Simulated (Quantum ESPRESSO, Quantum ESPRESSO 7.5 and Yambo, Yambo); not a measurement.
## A GW chain in Yambo: CaF2 (Fluorite)

Wanted: ground state, empty states, screening and self-energy for CaF2 (Fluorite).

Method: PBE and many-body steps on it, plane waves, in Quantum ESPRESSO 7.5 and Yambo 5.3.0.

## Step 1: Starting point

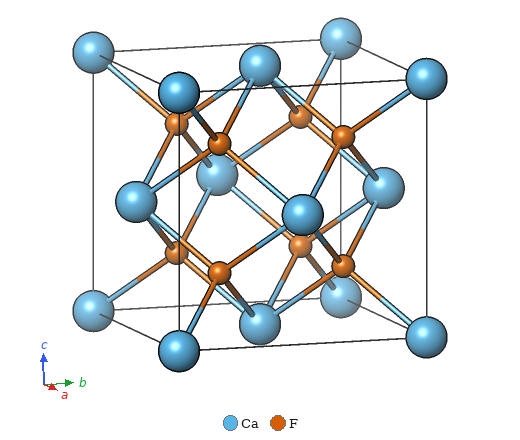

Start, viewed slightly off an axis; calcium blue, fluorine orange. This picture shows the conventional cell, with its axes. Some periodic images of atoms are drawn too.

The cell and positions come from the Crystallography Open Database and are kept as given unless a step says otherwise.

## Step 2: Ground state

This step: Quantum ESPRESSO 7.5; DFT, PBE, plane waves, norm-conserving pseudopotentials.

The ground-state density comes first.

pw.in

```
&control
  calculation = 'scf'
  prefix = 'x'
  outdir = 'o'
  pseudo_dir = 'pseudo'
/
&system
  ibrav = 0
  nat = 3
  ntyp = 2
  ecutwfc = 72.0
  nbnd = 17
  force_symmorphic = .true.
/
&electrons
  conv_thr = 1e-10
  electron_maxstep = 80
  mixing_beta = 0.5
/
ATOMIC_SPECIES
  Ca 40.078 Ca.upf
  F 18.998 F.upf
CELL_PARAMETERS angstrom
  0.0000000000 2.7310000000 2.7310000000
  2.7310000000 0.0000000000 2.7310000000
  2.7310000000 2.7310000000 -0.0000000000
ATOMIC_POSITIONS crystal
  Ca 0.0000000000 0.0000000000 0.0000000000
  F 0.2500000000 0.2500000000 0.2500000000
  F 0.7500000000 0.7500000000 0.7500000000
K_POINTS automatic
  6 6 6 0 0 0
```

Started as:

```bash
OMP_NUM_THREADS=1 mpirun -n 4 pw.x -nk 4 -in pw.in > pw.out
```

Log:

```text
Program PWSCF v.7.5 starts

     This program is part of the open-source Quantum ESPRESSO suite
     for quantum simulation of materials; please cite
         "P. Giannozzi et al., J. Phys.:Condens. Matter 21 395502 (2009);
         "P. Giannozzi et al., J. Phys.:Condens. Matter 29 465901 (2017);
         "P. Giannozzi et al., J. Chem. Phys. 152 154105 (2020);
     in publications or presentations arising from this work. More details at
     Message from routine setup:
     using ibrav=0 with symmetry is DISCOURAGED, use correct ibrav instead

     G-vector sticks info

     bravais-lattice index     =            0
     lattice parameter (alat)  =       7.2985  a.u.
     unit-cell volume          =     274.9107 (a.u.)^3
     number of atoms/cell      =            3
     number of atomic types    =            2
     number of electrons       =        24.00
     number of Kohn-Sham states=           17
     kinetic-energy cutoff     =      72.0000  Ry
     charge density cutoff     =     288.0000  Ry
     scf convergence threshold =      1.0E-10
     mixing beta               =       0.5000
     number of iterations used =            8  plain     mixing
     Exchange-correlation= PBE
                           (   1   4   3   4   0   0   0)

     celldm(1)=   7.298533  celldm(2)=   0.000000  celldm(3)=   0.000000
     celldm(4)=   0.000000  celldm(5)=   0.000000  celldm(6)=   0.000000

     crystal axes: (cart. coord. in units of alat)
               a(1) = (   0.000000   0.707107   0.707107 )
               a(2) = (   0.707107   0.000000   0.707107 )
               a(3) = (   0.707107   0.707107  -0.000000 )

     reciprocal axes: (cart. coord. in units 2 pi/alat)
               b(1) = ( -0.707107  0.707107  0.707107 )
               b(2) = (  0.707107 -0.707107  0.707107 )
               b(3) = (  0.707107  0.707107 -0.707107 )
     Pseudo is Norm-conserving + core correction, Zval = 10.0
     Generated using ONCVPSP code by D. R. Hamann
     Using radial grid of 1766 points,  6 beta functions with:
     Pseudo is Norm-conserving + core correction, Zval =  7.0
     Generated using ONCVPSP code by D. R. Hamann
     Using radial grid of  832 points,  5 beta functions with:
     Ca               10.00    40.07800     Ca( 1.00)
     F                 7.00    18.99800     F ( 1.00)

     48 Sym. Ops., with inversion, found

   Cartesian axes

     site n.     atom                  positions (alat units)
         1        Ca     tau(   1) = (   0.0000000   0.0000000   0.0000000  )
         2        F      tau(   2) = (   0.3535534   0.3535534   0.3535534  )
         3        F      tau(   3) = (   1.0606602   1.0606602   1.0606602  )

     number of k points=    16
                       cart. coord. in units 2pi/alat
        k(    1) = (   0.0000000   0.0000000   0.0000000), wk =   0.0092593
        k(    2) = (   0.1178511   0.1178511  -0.1178511), wk =   0.0740741
        k(    3) = (   0.2357023   0.2357023  -0.2357023), wk =   0.0740741
        k(    4) = (  -0.3535534  -0.3535534   0.3535534), wk =   0.0370370
        k(    5) = (   0.2357023   0.0000000  -0.0000000), wk =   0.0555556
        k(    6) = (   0.3535534   0.1178511  -0.1178511), wk =   0.2222222
        k(    7) = (  -0.2357023  -0.4714045   0.4714045), wk =   0.2222222
        k(    8) = (  -0.1178511  -0.3535534   0.3535534), wk =   0.2222222
        k(    9) = (   0.0000000  -0.2357023   0.2357023), wk =   0.1111111
        k(   10) = (   0.4714045   0.0000000  -0.0000000), wk =   0.0555556
     [... 4 further rows ...]
        k(   15) = (  -0.1178511  -0.3535534   0.5892557), wk =   0.2222222
        k(   16) = (  -0.7071068   0.2357023   0.0000000), wk =   0.1111111

     Dense  grid:    22659 G-vectors     FFT dimensions: (  40,  40,  40)

     Initial potential from superposition of free atoms

     starting charge      23.9951, renormalised to      24.0000
     Starting wfcs are   13 randomized atomic wfcs +    4 random wfcs

     per-process dynamical memory:    21.7 Mb

     Self-consistent Calculation

     iteration #  1     ecut=    72.00 Ry     beta= 0.50

     total energy              =    -176.47095077 Ry
     estimated scf accuracy    <       0.32065457 Ry

     iteration #  2     ecut=    72.00 Ry     beta= 0.50

     total energy              =    -176.56034963 Ry
     estimated scf accuracy    <       0.04791954 Ry

     iteration #  3     ecut=    72.00 Ry     beta= 0.50

     total energy              =    -176.56917298 Ry
     estimated scf accuracy    <       0.00414210 Ry

     iteration #  4     ecut=    72.00 Ry     beta= 0.50

     total energy              =    -176.56948628 Ry
     estimated scf accuracy    <       0.00011609 Ry

     iteration #  5     ecut=    72.00 Ry     beta= 0.50

     total energy              =    -176.56950347 Ry
     estimated scf accuracy    <       0.00001034 Ry

     iteration #  6     ecut=    72.00 Ry     beta= 0.50

     total energy              =    -176.56950689 Ry
     estimated scf accuracy    <       0.00000808 Ry

     iteration #  7     ecut=    72.00 Ry     beta= 0.50

     total energy              =    -176.56950713 Ry
     estimated scf accuracy    <       0.00000085 Ry

     iteration #  8     ecut=    72.00 Ry     beta= 0.50

     total energy              =    -176.56950736 Ry
     estimated scf accuracy    <       0.00000002 Ry

     iteration #  9     ecut=    72.00 Ry     beta= 0.50

     total energy              =    -176.56950736 Ry
     estimated scf accuracy    <          4.7E-09 Ry

     iteration # 10     ecut=    72.00 Ry     beta= 0.50

     total energy              =    -176.56950736 Ry
     estimated scf accuracy    <          5.3E-10 Ry

     iteration # 11     ecut=    72.00 Ry     beta= 0.50

     End of self-consistent calculation

          k = 0.0000 0.0000 0.0000 (  2741 PWs)   bands (ev):

   -32.6355 -16.4595 -15.6891 -13.5664 -13.5664 -13.5664   1.3055   1.3055
     1.3055   3.1430   3.1430   3.1430  10.7279  12.5857  12.5857  14.6273
    14.6273

          k = 0.1179 0.1179-0.1179 (  2806 PWs)   bands (ev):

   -32.6273 -16.5253 -15.7617 -13.5768 -13.5768 -13.4458   1.4256   1.4256
     1.5192   2.8469   3.0209   3.0209  11.3978  12.6401  12.6401  14.3921
    14.5600

          k = 0.2357 0.2357-0.2357 (  2824 PWs)   bands (ev):

   -32.6108 -16.5952 -15.9723 -13.5974 -13.5974 -13.1934   1.7080   1.7080
     1.9335   2.3614   2.7472   2.7472  12.5975  12.7468  12.7468  14.2079
    14.4263

          k =-0.3536-0.3536 0.3536 (  2824 PWs)   bands (ev):

     [... further k-points ...]

     highest occupied, lowest unoccupied level (ev):     3.3957   10.7279

!    total energy              =    -176.56950736 Ry
     estimated scf accuracy    <          7.3E-12 Ry

     The total energy is the sum of the following terms:
     one-electron contribution =     -64.35240179 Ry
     hartree contribution      =      44.91337694 Ry
     xc contribution           =     -37.07850515 Ry
     ewald contribution        =    -120.05197736 Ry

     convergence has been achieved in  11 iterations

     XML data file, charge density, pseudopotentials, collected wavefunctions

=------------------------------------------------------------------------------=
   JOB DONE.
=------------------------------------------------------------------------------=
```

Wall time 3.9 s (4 MPI ranks of Arm Neoverse V2, shared host); peak memory 0.24 GiB; 15 s of CPU time.

This step gave:

| Property | Result |
| --- | --- |
| total energy | -2402.3505 eV |
| gap | 7.332 eV |
| k of the valence top | 0, -0.5, -0.5 |
| k of the conduction bottom | 0, 0, 0 |
| least direct gap | 7.585 eV |

The gap is indirect, with the least direct gap 0.25 eV higher.

## Step 3: Bands along the symmetry lines

Levels along a band path, at the cheap level, show where the edges lie and whether the meshes to come will hold them.

pw.in

```
&control
  calculation = 'bands'
  prefix = 'x'
  outdir = 'o'
  pseudo_dir = 'pseudo'
/
&system
  ibrav = 0
  nat = 3
  ntyp = 2
  ecutwfc = 72.0
  nbnd = 18
  force_symmorphic = .true.
/
&electrons
  conv_thr = 1e-9
  electron_maxstep = 80
  diago_full_acc = .true.
  diago_thr_init = 5e-6
/
ATOMIC_SPECIES
  Ca 40.078 Ca.upf
  F 18.998 F.upf
CELL_PARAMETERS angstrom
  0.0000000000 2.7310000000 2.7310000000
  2.7310000000 0.0000000000 2.7310000000
  2.7310000000 2.7310000000 -0.0000000000
ATOMIC_POSITIONS crystal
  Ca 0.0000000000 0.0000000000 0.0000000000
  F 0.2500000000 0.2500000000 0.2500000000
  F 0.7500000000 0.7500000000 0.7500000000
K_POINTS crystal
  50
  0.00000000 0.00000000 0.00000000 1
  0.06250000 0.00000000 0.06250000 1
  0.12500000 0.00000000 0.12500000 1
  0.18750000 0.00000000 0.18750000 1
  0.25000000 0.00000000 0.25000000 1
  0.31250000 0.00000000 0.31250000 1
  0.37500000 0.00000000 0.37500000 1
  0.43750000 0.00000000 0.43750000 1
  0.50000000 0.00000000 0.50000000 1
  0.51562500 0.03125000 0.51562500 1
  0.53125000 0.06250000 0.53125000 1
  0.54687500 0.09375000 0.54687500 1
  0.56250000 0.12500000 0.56250000 1
  0.57812500 0.15625000 0.57812500 1
  0.59375000 0.18750000 0.59375000 1
  0.60937500 0.21875000 0.60937500 1
  0.62500000 0.25000000 0.62500000 1
  0.37500000 0.37500000 0.75000000 1
  0.32812500 0.32812500 0.65625000 1
  0.28125000 0.28125000 0.56250000 1
  0.23437500 0.23437500 0.46875000 1
  0.18750000 0.18750000 0.37500000 1
  0.14062500 0.14062500 0.28125000 1
  0.09375000 0.09375000 0.18750000 1
  0.04687500 0.04687500 0.09375000 1
  0.00000000 0.00000000 0.00000000 1
  0.06250000 0.06250000 0.06250000 1
  0.12500000 0.12500000 0.12500000 1
  0.18750000 0.18750000 0.18750000 1
  0.25000000 0.25000000 0.25000000 1
  0.31250000 0.31250000 0.31250000 1
  0.37500000 0.37500000 0.37500000 1
  0.43750000 0.43750000 0.43750000 1
  0.50000000 0.50000000 0.50000000 1
  0.50000000 0.46875000 0.53125000 1
  0.50000000 0.43750000 0.56250000 1
  0.50000000 0.40625000 0.59375000 1
  0.50000000 0.37500000 0.62500000 1
  0.50000000 0.34375000 0.65625000 1
  0.50000000 0.31250000 0.68750000 1
  0.50000000 0.28125000 0.71875000 1
  0.50000000 0.25000000 0.75000000 1
  0.50000000 0.21875000 0.71875000 1
  0.50000000 0.18750000 0.68750000 1
  0.50000000 0.15625000 0.65625000 1
  0.50000000 0.12500000 0.62500000 1
  0.50000000 0.09375000 0.59375000 1
  0.50000000 0.06250000 0.56250000 1
  0.50000000 0.03125000 0.53125000 1
  0.50000000 0.00000000 0.50000000 1
```

Log:

```text
[banner, memory and clock lines left out]
Program PWSCF v.7.5 starts

     Atomic positions and unit cell read from directory:
     o/x.save/

     Message from routine setup:
     using ibrav=0 with symmetry is DISCOURAGED, use correct ibrav instead

     G-vector sticks info

     bravais-lattice index     =            0
     lattice parameter (alat)  =       7.2985  a.u.
     unit-cell volume          =     274.9107 (a.u.)^3
     number of atoms/cell      =            3
     number of atomic types    =            2
     number of electrons       =        24.00
     number of Kohn-Sham states=           18
     kinetic-energy cutoff     =      72.0000  Ry
     charge density cutoff     =     288.0000  Ry
     Exchange-correlation= PBE
                           (   1   4   3   4   0   0   0)

     celldm(1)=   7.298533  celldm(2)=   0.000000  celldm(3)=   0.000000
     celldm(4)=   0.000000  celldm(5)=   0.000000  celldm(6)=   0.000000

     crystal axes: (cart. coord. in units of alat)
               a(1) = (   0.000000   0.707107   0.707107 )
               a(2) = (   0.707107   0.000000   0.707107 )
               a(3) = (   0.707107   0.707107  -0.000000 )

     reciprocal axes: (cart. coord. in units 2 pi/alat)
               b(1) = ( -0.707107  0.707107  0.707107 )
               b(2) = (  0.707107 -0.707107  0.707107 )
               b(3) = (  0.707107  0.707107 -0.707107 )
     Pseudo is Norm-conserving + core correction, Zval = 10.0
     Generated using ONCVPSP code by D. R. Hamann
     Using radial grid of 1766 points,  6 beta functions with:
     Pseudo is Norm-conserving + core correction, Zval =  7.0
     Generated using ONCVPSP code by D. R. Hamann
     Using radial grid of  832 points,  5 beta functions with:
     Ca               10.00    40.07800     Ca( 1.00)
     F                 7.00    18.99800     F ( 1.00)

     48 Sym. Ops., with inversion, found

   Cartesian axes

     site n.     atom                  positions (alat units)
         1        Ca     tau(   1) = (   0.0000000   0.0000000   0.0000000  )
         2        F      tau(   2) = (   0.3535534   0.3535534   0.3535534  )
         3        F      tau(   3) = (   1.0606602   1.0606602   1.0606602  )

     number of k points=    50
                       cart. coord. in units 2pi/alat
        k(    1) = (   0.0000000   0.0000000   0.0000000), wk =   0.0400000
        k(    2) = (   0.0000000   0.0883883   0.0000000), wk =   0.0400000
        k(    3) = (   0.0000000   0.1767767   0.0000000), wk =   0.0400000
[...]
[... 38 further rows ...]
        k(   49) = (   0.0441942   0.7071068   0.0000000), wk =   0.0400000
        k(   50) = (   0.0000000   0.7071068   0.0000000), wk =   0.0400000

     Dense  grid:    22659 G-vectors     FFT dimensions: (  40,  40,  40)

     The potential is recalculated from file :
     o/x.save/charge-density

     Starting wfcs are   13 randomized atomic wfcs +    5 random wfcs

     Band Structure Calculation

     End of band structure calculation

          k = 0.0000 0.0000 0.0000 (  2741 PWs)   bands (ev):

   -32.6355 -16.4595 -15.6891 -13.5664 -13.5664 -13.5664   1.3055   1.3055
     1.3055   3.1429   3.1429   3.1429  10.7279  12.5857  12.5857  14.6273
    14.6273  14.6273

          k = 0.0000 0.0884 0.0000 (  2790 PWs)   bands (ev):

   -32.6338 -16.4750 -15.7012 -13.5704 -13.5704 -13.5390   1.3165   1.3165
[...]
14.6099  14.6099

          k = 0.0000 0.1768 0.0000 (  2806 PWs)   bands (ev):

[...]
14.5632  14.5632

          k =-0.0000 0.2652 0.0000 (  2834 PWs)   bands (ev):

[...]
k = 0.0000 0.4419-0.0000 (  2850 PWs)   bands (ev):

[...]
k =-0.0000 0.5303 0.0000 (  2830 PWs)   bands (ev):

[...]
k = 0.0000 0.6187-0.0000 (  2830 PWs)   bands (ev):

[...]
k = 0.4640 0.4640-0.0000 (  2846 PWs)   bands (ev):

[...]
k = 0.3315 0.3315-0.0000 (  2846 PWs)   bands (ev):

[...]
k = 0.3094 0.7071-0.0000 (  2834 PWs)   bands (ev):

[...]
k = 0.2210 0.7071-0.0000 (  2842 PWs)   bands (ev):

[...]
k = 0.1768 0.7071-0.0000 (  2842 PWs)   bands (ev):

[...]
k = 0.0442 0.7071 0.0000 (  2836 PWs)   bands (ev):

[...]
14.2745  16.7948

          k = 0.0000 0.7071 0.0000 (  2874 PWs)   bands (ev):

   -32.5917 -16.8005 -15.9923 -13.6693 -13.6693 -12.8914   0.7128   1.7583
     1.7583   3.0374   3.0374   3.3957  11.5404  12.9370  13.4933  14.2738
    14.2738  16.7353

     XML data file, pseudopotentials, collected wavefunctions
```

Elapsed: 3.9 s, on 4 MPI ranks; peak memory 0.21 GiB.

Numbers from this step:

| Item | Value |
| --- | --- |
| gap | 7.332 eV |
| k of the valence top | 0.5, 0, 0.5 |
| k of the conduction bottom | 0, 0, 0 |
| least direct gap | 7.585 eV |

The gap is 7.332 eV, as in the run before at this level.

Electronic bands along the path, in eV, zero at the top of the highest filled band:

```csv
point,band 9,band 10,band 11,band 12,band 13,band 14,band 15,band 16
Γ,-2.09,-0.25,-0.25,-0.25,7.33,9.19,9.19,11.23
X,-1.64,-0.36,-0.36,0.00,8.14,9.54,10.10,10.88
U,-1.49,-0.64,-0.44,-0.10,8.40,9.73,9.83,10.36
jump to K,-1.49,-0.64,-0.44,-0.10,8.40,9.73,9.83,10.36
Γ,-2.09,-0.25,-0.25,-0.25,7.33,9.19,9.19,11.23
L,-1.28,-1.23,-0.83,-0.83,9.40,9.40,9.77,10.77
W,-1.03,-1.03,-0.27,-0.09,8.47,9.76,9.95,9.95
X,-1.64,-0.36,-0.36,0.00,8.14,9.54,10.10,10.88
```

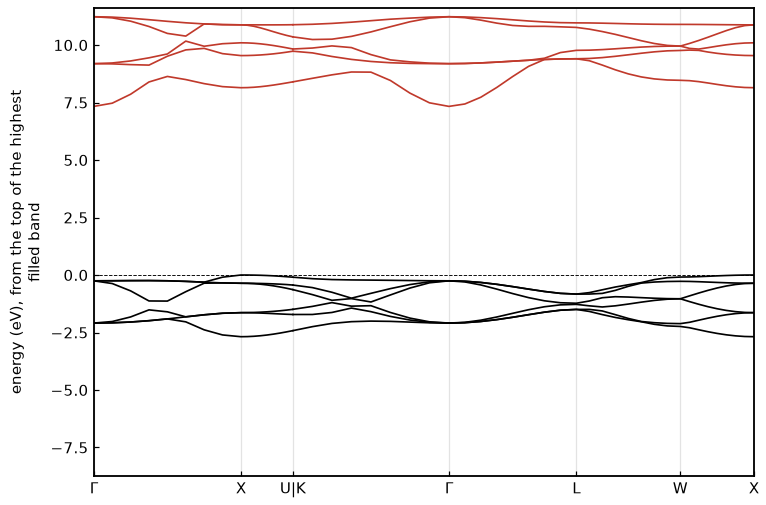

Electronic bands along the path; lines of filled and empty bands in two colours.

[end of part 1 of 3]

[Paths, hosts, dates, memory and timing lines, banners, echoed tables and standing remarks are left out of the program output.]

[Logs are printed without paths, hosts, clocks, repeated set-up lines and the standing remarks that a program may print on its own settings, such as how far it seeks lower states.]

[Runs of the session that timed out or met a known fault of the program may be left out.]

[Hosts, paths, dates, database ids (printed as entryN), source tags and the programs' standing remarks are cut or masked in the printed files.]
